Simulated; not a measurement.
# How the field shapes the ²⁵Mg line of MgO₂

MgO₂ in the trigonal space group R3̄m. The field gradients at the nuclei come from a PBE calculation by the program. ²⁵Mg has spin 5/2. Drawn is its central transition under fast spinning, to second order in the quadrupolar coupling, with 7.3 ppm of broadening; dotted lines mark the isotropic shift.

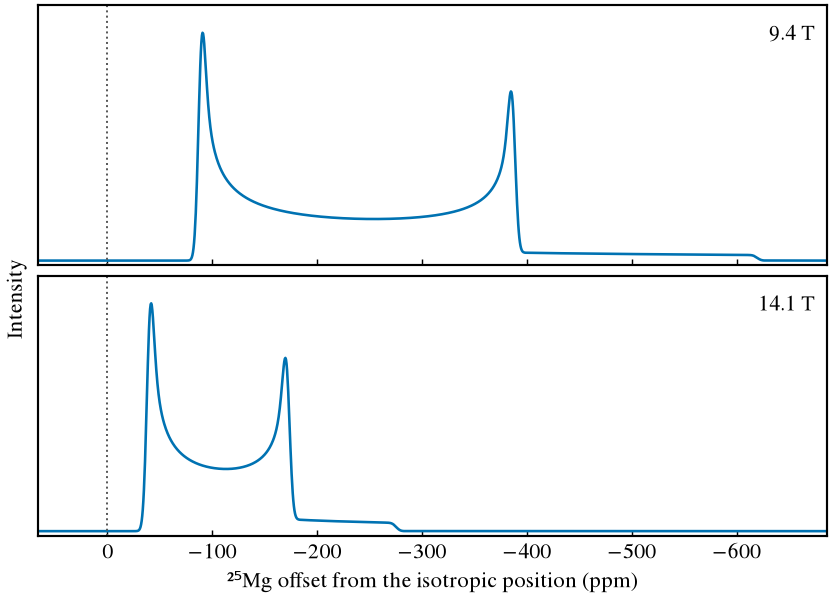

| site | neighbours | atoms in the computed cell | C_Q (MHz) | η |
| --- | --- | --- | --- | --- |
| Mg | six O at 2.10 Å | 1 | 4.98 | 0.00 |

One site gives one such line: its steps and horns come from crystallites in all orientations, not from several sites. The second-order effect pulls the line to the right of its isotropic position, the centre of gravity of Mg by 247.9 ppm at 9.4 T and by 110.2 ppm at 14.1 T. In ppm it falls with the square of the field, so the width shrinks by the same factor, 2.2. Whether MgO₂ takes this structure at room conditions isn't tested here.

Cost of the run (SCF and fields at the nuclei, PBE, MgO2, 3 atoms, k-mesh 6×6×6, cutoff 420 eV): 1.4 s of wall time on 2 threads of Arm Neoverse N1, shared host.
